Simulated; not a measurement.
**C3H9P: one molecule under many settings**

How do the results and run time of C3H9P respond when the settings are drawn wide?

Program: an electronic-structure code, Gaussian basis. Level of theory: the settings change from run to run. These are calculated values, not measurements.

## (1) The relaxed structure

An earlier PBE0-D4 in a triple-zeta def2 set relaxation fixed the geometry.

SMILES `CP(C)C`, 13 atoms, charge 0, spin multiplicity 1.

Atoms are counted from 1 here; the program's logs count them from 0.

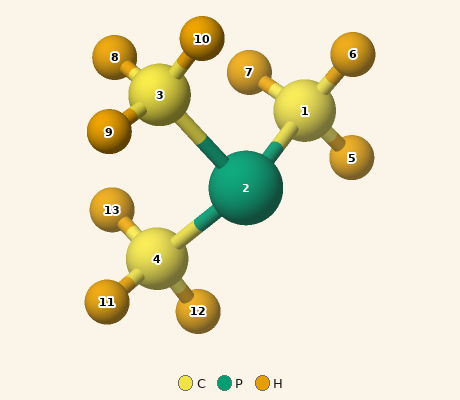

The structure; carbon yellow, phosphorus teal, hydrogen amber; atoms are numbered from 1 in the order of the file.

## (2) r2SCAN/6-31++G**

This run has charge -1, multiplicity 2, a point charge of 0.50 e beside it, the search for lower states set to off.

Input file in.yaml:

```yaml
crystal:
  periodic: [false, false, false]
  atoms:
    - {symbol: C, position_ang: [-0.508017, 1.424414, -0.580288]}
    - {symbol: P, position_ang: [0.643800, -0.007311, -0.657706]}
    - {symbol: C, position_ang: [1.189832, -0.046877, 1.098088]}
    - {symbol: C, position_ang: [-0.581146, -1.378680, -0.620638]}
    - {symbol: H, position_ang: [-1.047750, 1.510229, -1.525888]}
    - {symbol: H, position_ang: [0.063035, 2.344839, -0.440398]}
    - {symbol: H, position_ang: [-1.233065, 1.330447, 0.234016]}
    - {symbol: H, position_ang: [0.346668, -0.031638, 1.795553]}
    - {symbol: H, position_ang: [1.779599, -0.948658, 1.276459]}
    - {symbol: H, position_ang: [1.831356, 0.813573, 1.300334]}
    - {symbol: H, position_ang: [-0.058752, -2.332003, -0.515215]}
    - {symbol: H, position_ang: [-1.128953, -1.404102, -1.565154]}
    - {symbol: H, position_ang: [-1.296609, -1.274233, 0.200837]}
basis:
  gaussian: {orbitals: "6-31++G**", point_charges: [{charge: 0.50, position_ang: [4.370, -0.243, 0.867]}]}
total_charge: -1
magnetization: {spin_polarized: true, initial_magnetization: 1}
hamiltonian: {xc: {name: r2SCAN}}
scf: {lower_state_search: off}
```

Started as:

```bash
dft run in.yaml --threads 4 --pin off --events-out ev --progress --plain --max-ram 10444MiB
```

The program printed:

```text
Functional definition: r2SCAN
  name "r2SCAN"
  cite "Furness, Kaplan, Ning, Perdew & Sun, J. Phys. Chem. Lett. 11, 8208 (2020) doi:10.1021/acs.jpclett.0c02405"
  cite "Furness, Kaplan, Ning, Perdew & Sun, J. Phys. Chem. Lett. 11, 9248 (2020) doi:10.1021/acs.jpclett.0c03077"
  parent r2scan
  parameter k0 = 0.174
  parameter k1 = 0.065
  parameter a1 = 4.9479
  exchange = r2scan_x(k0 = k0, k1 = k1, a1 = a1)
  correlation = r2scan_c
these checks for a lower state are left out or cut short: stability, starts, cluster_reference, orbital_swaps, neighbouring_geometries, increment
1390 factors; their error is unknown
mean field evaluation 1: about -12534.4564 eV, gradient 4.8e1 eV
mean field evaluation 2: about -12523.6662 eV, gradient 6.3e1 eV
mean field evaluation 4: about -12545.9931 eV, gradient 2.8e0 eV
mean field evaluation 8: about -12546.0465 eV, gradient 3.8e-2 eV
mean field evaluation 16: about -12545.9674 eV, gradient 2.9e-4 eV
a density is far from that of the atoms, so the factors are made again for it
1276 factors; integrals over basis functions are off by at most 9.7e-4 eV
mean field -12545.96736884 eV, -461.0557968426 hartree, gradient 1.9e-6 eV, S^2 0.750324; 0 other end points of the search recorded, 0 dependent functions left out
reference -12545.96742349 eV, -461.0557988511 hartree; 22, 21 occupied and 112, 113 virtual orbitals, 1276 factors
Total energy: -12545.96742349 eV, -461.0557988511 hartree
Checks for a lower state left out: stability, starts, cluster_reference, orbital_swaps, neighbouring_geometries, increment
```

Run time: 4 s. Hardware: 4 threads of Arm Neoverse V1, shared host.

⟨S²⟩ 0.750.

## (3) r2SCAN/ANO-RCC-VTZP

Options: D3(BJ) dispersion.

Changes to in.yaml since step 2:

```diff
@@ -17,6 +17,3 @@
 basis:
-  gaussian: {orbitals: "6-31++G**", point_charges: [{charge: 0.50, position_ang: [4.370, -0.243, 0.867]}]}
-total_charge: -1
-magnetization: {spin_polarized: true, initial_magnetization: 1}
-hamiltonian: {xc: {name: r2SCAN}}
-scf: {lower_state_search: off}
+  gaussian: {orbitals: ANO-RCC-VTZP}
+hamiltonian: {xc: {name: r2SCAN}, dispersion: d3bj}
```

The command is unchanged.

The program printed, cut to the lines that bear on the results:

```text
Warning: the engine holds no damping parameters fitted to this dispersion correction and functional, so the run takes those fitted to r2scan beside the three-body term, which d3bj leaves out (hamiltonian.dispersion, under Limitations)
Functional definition: r2SCAN
  name "r2SCAN"
  cite "Furness, Kaplan, Ning, Perdew & Sun, J. Phys. Chem. Lett. 11, 8208 (2020) doi:10.1021/acs.jpclett.0c02405"
  cite "Furness, Kaplan, Ning, Perdew & Sun, J. Phys. Chem. Lett. 11, 9248 (2020) doi:10.1021/acs.jpclett.0c03077"
  parent r2scan
[...]
1505 factors; their error is unknown
[...]
mean field -12569.66971549 eV, -461.9268420161 hartree, gradient 3.7e-5 eV, S^2 0.000000; 0 other end points of the search recorded, 0 dependent functions left out
reference -12569.66973944 eV, -461.9268428963 hartree; 21, 21 occupied and 229, 229 virtual orbitals, 1505 factors
Total energy: -12569.74783358 eV, -461.9297128028 hartree
Relativity: scalar
```

Wall time 7.5 s (4 threads of Arm Neoverse V1, shared host); peak memory 0.45 GiB.

## (4) B2PLYP/aug-pcseg-2

This run has multiplicity 3, atoms shaken by 0.15 Å.

Input file in.yaml:

```yaml
crystal:
  periodic: [false, false, false]
  atoms:
    - {symbol: C, position_ang: [-0.490718, 1.688027, -0.684796]}
    - {symbol: P, position_ang: [0.559029, -0.091997, -0.762482]}
    - {symbol: C, position_ang: [1.153601, -0.030948, 0.958604]}
    - {symbol: C, position_ang: [-0.595885, -1.396186, -0.653420]}
    - {symbol: H, position_ang: [-1.000968, 1.414454, -1.661959]}
    - {symbol: H, position_ang: [0.304031, 2.233633, -0.378127]}
    - {symbol: H, position_ang: [-1.226294, 1.280022, 0.305442]}
    - {symbol: H, position_ang: [0.308053, -0.128970, 1.756368]}
    - {symbol: H, position_ang: [1.829013, -0.821471, 1.299060]}
    - {symbol: H, position_ang: [1.913801, 0.936293, 0.964269]}
    - {symbol: H, position_ang: [0.114677, -2.004925, -0.660524]}
    - {symbol: H, position_ang: [-0.815456, -1.541692, -1.647814]}
    - {symbol: H, position_ang: [-0.995854, -0.962610, 0.148096]}
basis:
  gaussian: {orbitals: aug-pcseg-2}
magnetization: {spin_polarized: true, initial_magnetization: 2}
hamiltonian: {xc: {name: B2PLYP}}
output: {forces: true}
```

Launched as before.

The program printed, cut to the lines that bear on the results:

```text
Functional definition: B2PLYP
  name "B2PLYP"
  cite "Grimme, J. Chem. Phys. 124, 034108 (2006) doi:10.1063/1.2148954"
  cite "Becke, Phys. Rev. A 38, 3098 (1988) doi:10.1103/PhysRevA.38.3098"
  cite "Lee, Yang & Parr, Phys. Rev. B 37, 785 (1988) doi:10.1103/PhysRevB.37.785"
[...]
2347 factors; integrals over basis functions are off by at most 1.0e-3 eV
[...]
mean field -12526.71996870 eV, -460.3484679339 hartree, gradient 4.4e-6 eV, S^2 2.014932; 6 other end points of the search recorded, 0 dependent functions left out
8 core orbitals not correlated: weight in the atoms' cores, before any rotation towards them, 1.000 or more for the frozen orbitals, at most 0.000 for the correlated occupied ones
reference -12526.72018731 eV, -460.3484759678 hartree; 14, 12 occupied and 373, 375 virtual orbitals, 2347 factors
second order -23.36140736 eV of doubles, -0.00000000 eV of singles
[...]
Atom 3 at    -0.595885    -1.396186    -0.653420 Å, force    -1.337960     2.936859    -3.306737 eV/Å
Atom 4 at    -1.000968     1.414454    -1.661959 Å, force     0.859220     1.814879     1.389167 eV/Å
Atom 5 at     0.304031     2.233633    -0.378127 Å, force     1.797005     2.411267     0.074317 eV/Å
Atom 6 at    -1.226294     1.280022     0.305442 Å, force     2.127473     1.597637    -2.991872 eV/Å
Atom 7 at     0.308053    -0.128970     1.756368 Å, force     1.019952     1.074786    -1.265418 eV/Å
Atom 8 at     1.829013    -0.821471     1.299060 Å, force    -0.126490    -0.115375    -0.632410 eV/Å
Atom 9 at     1.913801     0.936293     0.964269 Å, force    -2.308761    -1.938406     0.656051 eV/Å
Atom 10 at     0.114677    -2.004925    -0.660524 Å, force     5.139405    -6.611145     2.195101 eV/Å
Atom 11 at    -0.815456    -1.541692    -1.647814 Å, force    -2.953809     0.084479    -1.962909 eV/Å
Atom 12 at    -0.995854    -0.962610     0.148096 Å, force    -3.193425     0.238634     3.050639 eV/Å
Dipole moment:    -0.144701    -0.178443     0.074289 e Å
```

Run time: 2.3 min. Hardware: 4 threads of Arm Neoverse V1, shared host; peak memory 2.8 GiB.

Largest force 8.657 eV/Å, dipole 1.16 D, ⟨S²⟩ 2.015.

## (5) RPBE/def2-SVPD

Set apart from the defaults: D4 dispersion, high accuracy.

Input file in.yaml:

```yaml
crystal:
  periodic: [false, false, false]
  atoms:
    - {symbol: C, position_ang: [-0.508017, 1.424414, -0.580288]}
    - {symbol: P, position_ang: [0.643800, -0.007311, -0.657706]}
    - {symbol: C, position_ang: [1.189832, -0.046877, 1.098088]}
    - {symbol: C, position_ang: [-0.581146, -1.378680, -0.620638]}
    - {symbol: H, position_ang: [-1.047750, 1.510229, -1.525888]}
    - {symbol: H, position_ang: [0.063035, 2.344839, -0.440398]}
    - {symbol: H, position_ang: [-1.233065, 1.330447, 0.234016]}
    - {symbol: H, position_ang: [0.346668, -0.031638, 1.795553]}
    - {symbol: H, position_ang: [1.779599, -0.948658, 1.276459]}
    - {symbol: H, position_ang: [1.831356, 0.813573, 1.300334]}
    - {symbol: H, position_ang: [-0.058752, -2.332003, -0.515215]}
    - {symbol: H, position_ang: [-1.128953, -1.404102, -1.565154]}
    - {symbol: H, position_ang: [-1.296609, -1.274233, 0.200837]}
basis:
  gaussian: {orbitals: def2-SVPD}
hamiltonian: {xc: {name: RPBE}, dispersion: d4}
accuracy: high
output: {forces: true}
```

Same command.

The program printed, cut to the lines that bear on the results:

```text
Functional definition: RPBE
  name "RPBE"
  cite "Hammer, Hansen & Nørskov, Phys. Rev. B 59, 7413 (1999) doi:10.1103/PhysRevB.59.7413"
  cite "Perdew, Burke & Ernzerhof, Phys. Rev. Lett. 77, 3865 (1996) doi:10.1103/PhysRevLett.77.3865"
[...]
3143 factors; integrals over basis functions are off by at most 3.7e-9 eV
[...]
mean field -12541.33087750 eV, -460.8854089289 hartree, gradient 7.3e-8 eV, S^2 0.000000; 0 other end points of the search recorded, 0 dependent functions left out
[...]
reference -12541.33088212 eV, -460.8854090986 hartree; 21, 21 occupied and 135, 135 virtual orbitals, 3143 factors
Total energy: -12542.31147089 eV, -460.9214450711 hartree
Atom 0 at    -0.508017     1.424414    -0.580288 Å, force     0.007638    -0.011451    -0.000078 eV/Å
Atom 1 at     0.643800    -0.007311    -0.657706 Å, force     0.579654    -0.006680    -0.592052 eV/Å
[...]
Atom 3 at    -0.581146    -1.378680    -0.620638 Å, force     0.009016     0.010268     0.000960 eV/Å
Atom 4 at    -1.047750     1.510229    -1.525888 Å, force    -0.263958     0.045033    -0.431014 eV/Å
Atom 5 at     0.063035     2.344839    -0.440398 Å, force     0.253467     0.433730     0.073992 eV/Å
Atom 6 at    -1.233065     1.330447     0.234016 Å, force    -0.352293    -0.039116     0.391345 eV/Å
Atom 7 at     0.346668    -0.031638     1.795553 Å, force    -0.402446     0.006768     0.341732 eV/Å
Atom 8 at     1.779599    -0.948658     1.276459 Å, force     0.268171    -0.419978     0.097786 eV/Å
Atom 9 at     1.831356     0.813573     1.300334 Å, force     0.291897     0.400539     0.109166 eV/Å
Atom 10 at    -0.058752    -2.332003    -0.515215 Å, force     0.230244    -0.448438     0.058089 eV/Å
Atom 11 at    -1.128953    -1.404102    -1.565154 Å, force    -0.267801    -0.016591    -0.431166 eV/Å
Atom 12 at    -1.296609    -1.274233     0.200837 Å, force    -0.348534     0.044912     0.394030 eV/Å
Dipole moment:    -0.180784     0.002060     0.184683 e Å
```

It took 7 s on 4 threads of Arm Neoverse V1, shared host; peak memory 0.64 GiB.

Largest force 0.829 eV/Å, dipole 1.24 D.

(Continued in part 2 of 2.)
